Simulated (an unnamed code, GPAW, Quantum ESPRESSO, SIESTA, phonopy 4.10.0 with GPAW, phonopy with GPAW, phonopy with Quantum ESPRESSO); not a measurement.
# Fe (Iron-alpha): phonons from several programs, part 2 of 2

Wanted: supercells of Fe (Iron-alpha) of one size, with several sources of forces.

Quantum ESPRESSO 7.5; DFT PBE, scalar-relativistic, plane waves, JTH PAW pseudopotentials, collinear spin (first level; the others are named where they enter).

So far, highest frequency (cm⁻¹): step 5 (force constants by phonopy, Quantum ESPRESSO PBE (own cell)) 317; step 8 (force constants by phonopy, GPAW PBE (own cell)) 318.

## 9. The two compared: Quantum ESPRESSO PBE JTH PAW 50 (own cell) and GPAW PBE 600 (own cell)

Modes are matched by rank at each shared wavevector, so modes of unlike symmetry can be paired where their order differs.

Numbers from this step:

| Item | Value |
| --- | --- |
| root-mean-square difference | 2.93 cm⁻¹ |
| largest difference | 7.01 cm⁻¹ |
| root-mean-square difference on the path | 2.7 cm⁻¹ |
| largest difference on the path | 7 cm⁻¹ |

Mode numbers are those of the first run; the acoustic modes at Γ are left out. Frequencies side by side, by row:

| q (reciprocal lattice) | mode | Quantum ESPRESSO PBE JTH PAW 50 (own cell) (cm⁻¹) | GPAW PBE 600 (own cell) (cm⁻¹) |
| --- | --- | --- | --- |
| -0.5 0 0 | 1 | 170.6 | 177.6 |
| -0.5 0 0 | 2 | 216 | 217.1 |
| -0.5 0 0 | 3 | 317 | 318.1 |
| -0.5 -0.5 0.5 | 1 | 296.6 | 296.3 |
| -0.5 -0.5 0.5 | 2 | 296.6 | 296.3 |
| -0.5 -0.5 0.5 | 3 | 296.6 | 296.3 |

Lines: Quantum ESPRESSO PBE JTH PAW 50 (own cell). Phonon branches along the path, in cm⁻¹:

| point | branch 1 | branch 2 | branch 3 |
| --- | --- | --- | --- |
| Γ | 0 | 0 | 0 |
| H | 297 | 297 | 297 |
| N | 171 | 216 | 317 |
| Γ | 0 | 0 | 0 |
| P | 257 | 257 | 257 |
| H | 297 | 297 | 297 |
| P | 257 | 257 | 257 |
| N | 171 | 216 | 317 |

The same for GPAW PBE 600 (own cell):

| point | branch 1 | branch 2 | branch 3 |
| --- | --- | --- | --- |
| Γ | 0 | 0 | 0 |
| H | 296 | 296 | 296 |
| N | 178 | 217 | 318 |
| Γ | 0 | 0 | 0 |
| P | 261 | 261 | 261 |
| H | 296 | 296 | 296 |
| P | 261 | 261 | 261 |
| N | 178 | 217 | 318 |

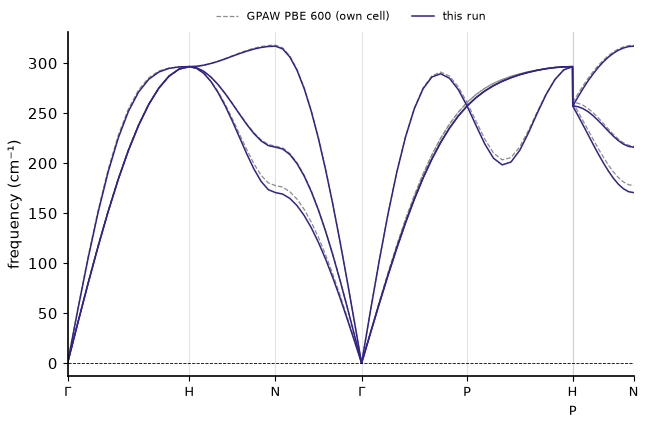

Phonon branches along the path; dashed: GPAW PBE 600 (own cell).

Differences on the mesh leave out the acoustic modes at Γ and count each listed wavevector once.

The largest difference on the solved modes is 7.0 cm⁻¹, 2.2 % of the first level's highest frequency, between 171 and 178 cm⁻¹ as paired by rank.

## 10. The level's own cell, SIESTA PBE DZP

A level has its own equilibrium cell, which is sought here; levels that aren't relaxed below take the first one's cell. Strictly confined atomic orbitals (DZP) keep the basis small; forces then carry an error of the basis and a ripple from the real-space grid.

This step: DFT PBE, numerical atomic orbitals (DZP), PseudoDojo norm-conserving pseudopotentials converted to PSML, collinear spin (SIESTA 5.4.2).

relax.py

```python
import os
import numpy as np
from ase.io import read, write
from ase.units import Rydberg
from ase.calculators.siesta import Siesta
from ase.calculators.siesta.parameters import Species
from ase.constraints import FixSymmetry
from ase.optimize import BFGS
from ase.filters import FrechetCellFilter

moments = [2.92]
def calculator(label):
    return Siesta(label='siesta', directory=label, command='mpirun -n 4 siesta < PREFIX.fdf > PREFIX.out', xc='PBE', basis_set='DZP',
                  energy_shift=0.005 * Rydberg, mesh_cutoff=800 * Rydberg, spin='collinear', pseudo_path=os.path.abspath('pseudo'), symlink_pseudos=True,
                  species=[Species(symbol=e, basis_set='DZP', pseudopotential=e + '.psml') for e in ['Fe']],
                  fdf_arguments={'kgrid.MonkhorstPack': ['20 0 0 0.0', '0 20 0 0.0', '0 0 20 0.0'], 'SCF.DM.Tolerance': 1e-6, 'MaxSCFIterations': 200, 'SCF.MustConverge': True,
                                 'ElectronicTemperature': '0.1 eV', 'SCF.Mixer.Weight': 0.2, 'SCF.Mixer.History': 8, 'Diag.ParallelOverK': True,
                                 'Grid.CellSampling': ['0.5 0.5 0.0', '0.5 0.0 0.5', '0.0 0.5 0.5']})

atoms = read('POSCAR')
atoms.set_initial_magnetic_moments(moments)
atoms.set_constraint(FixSymmetry(atoms, symprec=1e-3))
atoms.calc = calculator('relax')
opt = BFGS(FrechetCellFilter(atoms), trajectory='relax.traj')
if not opt.run(fmax=0.002, steps=80):
    raise RuntimeError('relaxation not converged')
print('cell', atoms.cell.cellpar().round(4), 'volume per atom', round(atoms.get_volume() / len(atoms), 4))
```

POSCAR

```
Fe
 1.0000000000000000
    -1.4204374000000000    1.4204374000000000    1.4204373999999997
     1.4204374000000000   -1.4204374000000002    1.4204374000000002
     1.4204374000000000    1.4204374000000002   -1.4204374000000002
 Fe 
   1
Direct
 -0.0000000000000000  0.0000000000000000  0.0000000000000000
```

Run with:

```bash
$ python relax.py
```

Log:

```text

```

Hardware: 4 MPI ranks of Arm Neoverse V2, shared host.

The run was cut off at its time limit.

The time allotted to this level ran out, so this level gives no phonons.

## 11. The ladder

Results are set side by side.

No LO-TO term in any row. Ladder, by row:

| level | volume (Å³/atom) | highest (cm⁻¹) | mean of the real modes (cm⁻¹) | deepest imaginary point, path included (cm⁻¹; 0: none) | zero-point energy (eV/cell) | supercell |
| --- | --- | --- | --- | --- | --- | --- |
| Quantum ESPRESSO PBE JTH PAW 50 (own cell) | 11.46 | 317 | 227.7 | 0 | 0.04234 | 2x2x2 |
| GPAW PBE 600 (own cell) | 11.45 | 318.1 | 229.8 | 0 | 0.04274 | 2x2x2 |

The highest mode spans 317.0 to 318.1 cm⁻¹ over the rows.

## 12. Results

```json
{
  "space group after relaxation": "Im-3m",
  "lowest mode on the q mesh (acoustic ones at the zone centre apart) (first level)": "170.6 cm⁻¹",
  "highest frequency, Quantum ESPRESSO PBE JTH PAW 50 (own cell)": "317 cm⁻¹",
  "highest frequency, GPAW PBE 600 (own cell)": "318.1 cm⁻¹"
}
```

In words: Each in its own relaxed cell, GPAW PBE 600 misses Quantum ESPRESSO PBE JTH PAW 50 by 0.92 % of its highest frequency (root mean square). With Quantum ESPRESSO PBE, Fe (Iron-alpha) is stable on the wavevectors solved, and its spectrum reaches 317 cm⁻¹. Where modes are paired by rank, a crossing of modes can hide larger changes than these shares show. No phonons were obtained from SIESTA PBE DZP. These are harmonic frequencies at zero temperature: anharmonic shifts and linewidths and thermal expansion are left out. In a metal the frequencies hang on the k mesh and the smearing, most of all near Kohn anomalies. Ferromagnetic order was imposed by the small cell and the starting moments; the true order may differ, and with it the frequencies. The q mesh stands for a supercell only 4.9 Å across, so branches between the solved wavevectors are rough. The electrons are smeared by 0.1 eV in the forces, which acts like an electron temperature; in a metal or semimetal, modes can move by several per cent with it and with the k mesh.

[Host names and launcher messages were left out of these logs when they were recorded.]

[Logs are printed without paths, hosts, clocks, repeated set-up lines and the standing remarks that a program may print on its own settings, such as how far it seeks lower states.]

[Hosts, paths, dates, database ids (printed as entryN), source tags and the programs' standing remarks are cut or masked in the printed files.]
